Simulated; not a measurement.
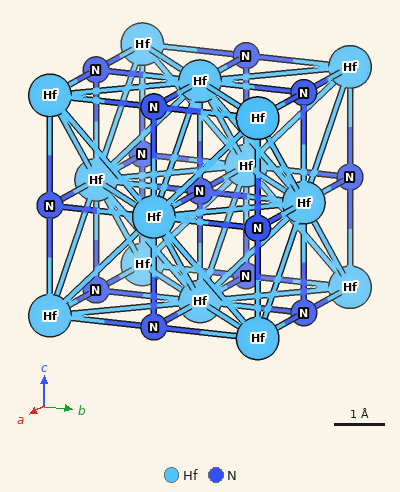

Fig. 1: The structure as given in the input (ball-and-stick view of the cell 2 times as large as that of the calculation, set on its symmetry axes, seen slightly off an axis).

**Single-point calculation, with input and output: HfN**

The run: single-point calculation of HfN (Fm-3m, 4 atoms in the cell). Method and program: DFT PBE, scalar-relativistic, plane waves, PAW, no spin polarisation.

The structure derives from an entry of the Crystallography Open Database. It belongs to a series of runs on one base structure; here: bulk in the cell of the (1 1 0) plane.

Input
```yaml
crystal:
  lattice:
    - [3.2157737866, 0.0, 0.0]
    - [0.0, 4.5477909025, 0.0]
    - [0.0, 0.0, 3.2157737866]
  atoms:
    - { symbol: Hf, position: [0.0, 0.0, 0.0] }
    - { symbol: Hf, position: [0.5, 0.5, 0.5] }
    - { symbol: "N", position: [0.0, 0.5, 0.0] }
    - { symbol: "N", position: [0.5, 0.0, 0.5] }
basis:
  ecutwfc: 420
kpoints:
  mp_grid: { grid: [10, 8, 12] }
hamiltonian:
  xc: pbe
scf:
  occupations: { method: gaussian, width: 0.1 }
output:
  forces: true
  stress: true
  eigenvalues: true
```

Hardware: 2 threads of Intel Xeon (Sapphire Rapids), 32 GiB of memory available, shared host.

Command:
```bash
dft run input.yaml --threads 2 --pin off --max-ram 5120MiB --backend cpu --events-out ev --progress --plain --runs-dir out
```

What the program printed
```
Warning: crystal.symmetry: narrowed to the stabiliser of the k-point mesh — unitary ops 32 → 16; excluded 16 operations that carry a point of the 10×8×12 mesh (shift [0, 0, 0]) off the mesh (the run samples exactly the mesh kpoints.mp_grid names, as under crystal.symmetry.detect: false, and its converged state has the mesh's symmetry, not the crystal's; ε∞, the Born charges and the force constants of a linear response (`dielectric:` by the response, `phonons.method: dfpt`) are averaged over those of the crystal's operations that the state keeps within a tolerance, where `mesh_tensors`, `unaveraged_element` or `gamma_mean_max_change_ev_ang2` stands beside them; a row that `dielectric.field_direction` solves alone is averaged likewise, with nothing beside; a Γ-centred mesh of equal divisions is mapped onto itself by every operation and keeps the whole group, as does a half-shifted one under kpoints.further_shifts: images)
Engine: dft, x86_64-unknown-linux-gnu
Pseudopotentials: kind: paw
Pseudopotential: Hf, paw, valence charge 26, recommended cutoff 420 eV (normal), Hf.paw
Pseudopotential: N, paw, valence charge 5, recommended cutoff 420 eV (normal), N.paw
Functional definition: PBE
  parameter kappa = 0.804
  parameter beta = 0.06672455060314922
  exchange = pbe_x(kappa = kappa, mu = beta*pi^2/3)
  correlation = pbe_c(beta = beta)
Crystal: 4 atoms, lattice volume = 47.030 Å³
Basis set: ecut = 420 eV, 919 PW (Γ), exchange–correlation on 48×64×48 points (8 copies of the dense FFT grid, shifted against one another)
Bands: 38, of which v1, the nominal top of the filled ones, is band 31 counted from 1 (30 counted from 0)
Symmetry: 16 space group operations
k-points: 210 of 960
Non-local potential: Hf, projectors of the file, l = 0: 3, l = 1: 2, l = 2: 2, l = 3: 3
Non-local potential: N, projectors of the file, l = 0: 2, l = 1: 2, l = 2: 1
PAW form: soft (Blöchl's): semilocal exchange-correlation on the pseudo side does not see the compensation charge
PAW one-centre angular grid: Hf, 590 points (default); XC on 64 Gauss nodes
PAW one-centre angular grid: N, 110 points (default); XC on 64 Gauss nodes
Initial density: superposition of atomic densities (neutral atoms: chi_scale 0, normalization atom), corrected by the library's trained network
Initial wavefunctions: pseudopotential atomic-orbital guess
Functional: x = pbe(κ = 0.804, μ = 0.2195149727645171), c = pbe(β = 0.06672455060314922)
SCF iter   1: F=—  HF=-32217.379520 eV  |F-HF|=—  |Δ(HF+E_count)|=         —  Δρ=5.96e-3  dr2=2.07e-2  ethr=1.77e-3  ⟨swp⟩=4.8  Hψ=25025  notcnv=0  defer=19
preconditioner: auto → Kerker (q_TF=auto, 2.857 Å⁻¹)  [metal: Δε(μ)=0.004 eV  Ē_g=18.232 eV  σ=0.100 eV  W_gap=0.02  n_scr=20 (ndim 8)  ℏωp=41.2 eV  f_vac=0.000  D(μ)=1.57/eV (n_scr^D=14)]
SCF iter   2: F=—  HF=-32217.374642 eV  |F-HF|=—  |Δ(HF+E_count)|=   4.88e-3  Δρ=1.41e-3  dr2=9.98e-4  ethr=3.34e-5  ⟨swp⟩=2.0  Hψ=12474  notcnv=0  defer=47
SCF iter   3: F=—  HF=-32217.374351 eV  |F-HF|=—  |Δ(HF+E_count)|=   2.91e-4  Δρ=7.91e-4  dr2=1.99e-4  ethr=1.61e-6  ⟨swp⟩=2.6  Hψ=13207  notcnv=0  defer=47
SCF iter   4: F=—  HF=-32217.374337 eV  |F-HF|=—  |Δ(HF+E_count)|=   1.40e-5  Δρ=3.21e-4  dr2=2.26e-5  ethr=3.20e-7  ⟨swp⟩=2.0  Hψ=14149  notcnv=0  defer=47
SCF iter   5: F=—  HF=-32217.374217 eV  |F-HF|=—  |Δ(HF+E_count)|=   1.21e-4  Δρ=7.53e-5  dr2=1.20e-6  ethr=3.65e-8  ⟨swp⟩=2.9  Hψ=14928  notcnv=0  defer=47
SCF iter   6: F=—  HF=-32217.374216 eV  |F-HF|=—  |Δ(HF+E_count)|=   3.95e-7  Δρ=1.47e-5  dr2=7.94e-8  ethr=1.61e-10  ⟨swp⟩=8.4  Hψ=43212  notcnv=0
SCF iter   7: F=-32217.374216 eV  HF=-32217.374216 eV  |F-HF|=8.15e-9  |Δ(HF+E_count)|=   1.20e-8  Δρ=4.08e-6  dr2=7.77e-9  ethr=1.28e-10  ⟨swp⟩=4.7  Hψ=29647  notcnv=0
SCF 1 converged in 7 iterations: F = -32217.374216 eV  dr2 = 7.77e-9
  greatest PAW one-centre occupation: 0.998 electrons in one spin orbital (limit 2), on the Hf atom at site 1 (counted from 0), in its partial waves of l = 0
```

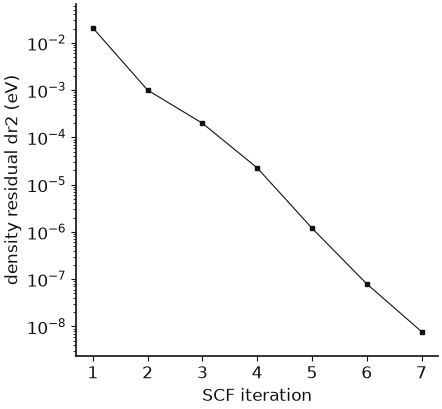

Fig. 2: Convergence of the self-consistent field: density residual dr2 against the SCF iteration. The residual falls at every step.

```
SCF converged after 7 iterations
Free energy (F): -32217.374216 eV
Harris-Foulkes:  -32217.374216 eV  (|F-HF|=8.15e-9)
Internal energy: -32217.366279 eV  (E = F + TS)
E sigma→0 (E₀):  -32217.370248 eV
Entropy (-TS):   -0.007937 eV (-1.984 meV/atom)
Fermi energy:    23.437554 eV
--- Per-component energies (eV) ---
  E_band       = 333.290338
  E_kinetic    = 1111.531397
  E_local      = -9550.830424  (includes V_loc(G=0)·N_el)
  E_nonlocal   = -2397.256096
  E_hartree    = 4524.312987
  E_xc         = -722.714671
  E_vxc        = -688.938274  (∫ρ·V_xc dr)
  E_paw        = -14108.868062  (= ΣΔE_a)
  E_vpaw       = 2810.157431  (= ΣTr[D̂ρ^β])
  E_aug_tail   = 0.000194  (compensation charges beyond the density's cutoff)
  E_ewald      = -11073.541604
  E_smearing   = -0.007937  (= −TS)
  E_closure    = 0.000000  (closes the sum)
  Σ components = -32217.374216   (vs F -32217.374216, Δ=0.00e0)
--- Forces (eV/Å), atoms counted from 1 ---
  atom   1  Hf    -0.00000000     0.00000000     0.00000000
  atom   2  Hf    -0.00000000     0.00000000     0.00000000
  atom   3  N      0.00000000     0.00000000     0.00000000
  atom   4  N     -0.00000000     0.00000000    -0.00000000
  max |Σ_I F_I| component: 1.77e-29 eV/Å
--- Stress (GPa, compression-positive) ---
       -0.273970       0.000000       0.000000
        0.000000       0.285339       0.000000
        0.000000       0.000000       0.074946
  P = ⅓ Tr σ = 0.0288 GPa (0.288 kbar)
--- Band table (eV; the first three rows and the last of 210) ---
  k-point 0: bands = ["-39.3854", "-39.3114", "-8.5390", "-8.0876", "-8.0847", "-7.7992", "-7.7988", "-7.7962", "6.0073", "7.0767", "10.6720", "10.6722", "10.6725", "10.7014", "10.7167", "10.7169", "10.7285", "10.7514", "10.7566", "10.7568", "10.7741", "10.7945", "10.7948", "10.7953", "17.9744", "19.6779", "19.7757", "19.7763", "20.4905", "20.4908", "20.4915", "23.0615", "23.0628", "23.0630", "24.9925", "25.3250", "25.3259", "27.4005"]
  k-point 1: bands = ["-39.3829", "-39.3115", "-8.5242", "-8.1135", "-8.0787", "-7.8369", "-7.8088", "-7.7999", "6.1071", "7.1434", "10.6740", "10.6745", "10.6767", "10.7036", "10.7166", "10.7199", "10.7290", "10.7512", "10.7572", "10.7603", "10.7741", "10.7916", "10.7929", "10.7940", "17.9583", "18.9122", "19.5745", "19.9721", "20.1627", "20.3219", "20.5255", "23.1384", "23.1435", "23.3618", "25.2157", "25.6429", "25.8107", "27.7504"]
  k-point 2: bands = ["-39.3758", "-39.3117", "-8.4809", "-8.1903", "-8.0533", "-7.9472", "-7.8387", "-7.8028", "6.3875", "7.3260", "10.6810", "10.6813", "10.6887", "10.7102", "10.7148", "10.7288", "10.7304", "10.7501", "10.7589", "10.7732", "10.7743", "10.7814", "10.7874", "10.7926", "17.9190", "18.0278", "18.9242", "19.0859", "19.4581", "19.8971", "21.4467", "23.3606", "23.3670", "24.0422", "25.4635", "26.6961", "26.9714", "27.8995"]
  k-point 209: bands = ["-39.3113", "-39.3113", "-8.3172", "-8.3172", "-8.3141", "-8.3141", "-8.1207", "-8.1207", "7.6176", "7.6176", "10.7197", "10.7197", "10.7293", "10.7293", "10.7300", "10.7300", "10.7515", "10.7515", "10.7517", "10.7517", "10.7740", "10.7740", "10.8147", "10.8147", "17.3543", "17.3543", "17.9546", "17.9546", "17.9555", "17.9555", "24.5194", "24.5194", "24.5208", "24.5208", "28.7440", "28.7440", "28.7919", "28.7919"]
```

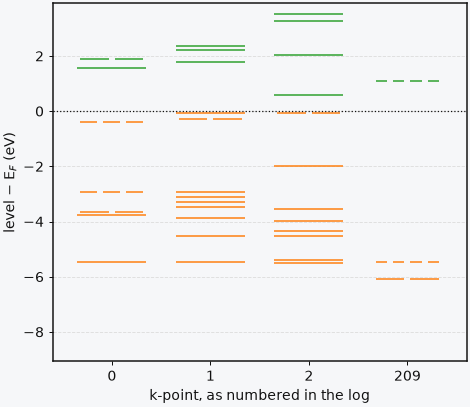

Fig. 3: Kohn–Sham levels near the Fermi level (dotted) at the few k-points that the log prints; levels within 0.02 eV of each other stand side by side. The system is metallic on the full mesh.

Summary

| quantity | value |
| --- | --- |
| outcome | converged |
| space group (tolerance 0.01 Å) | Fm-3m (225) |
| electrons treated | 62 |
| free energy | −32217.3742 eV |
| Fermi energy | 23.438 eV |
| gap on the k-point mesh | none (metallic) |
| pressure | 0.03 GPa |
| largest force (length of the vector) | under 0.001 eV/Å |
| wall time | 6.5 s (CPU time 13 s) |
| peak memory | 0.59 GiB |

The program warns: the k-point mesh lowers the symmetry that the run can use. Spin–orbit coupling is left out, which matters for Hf.
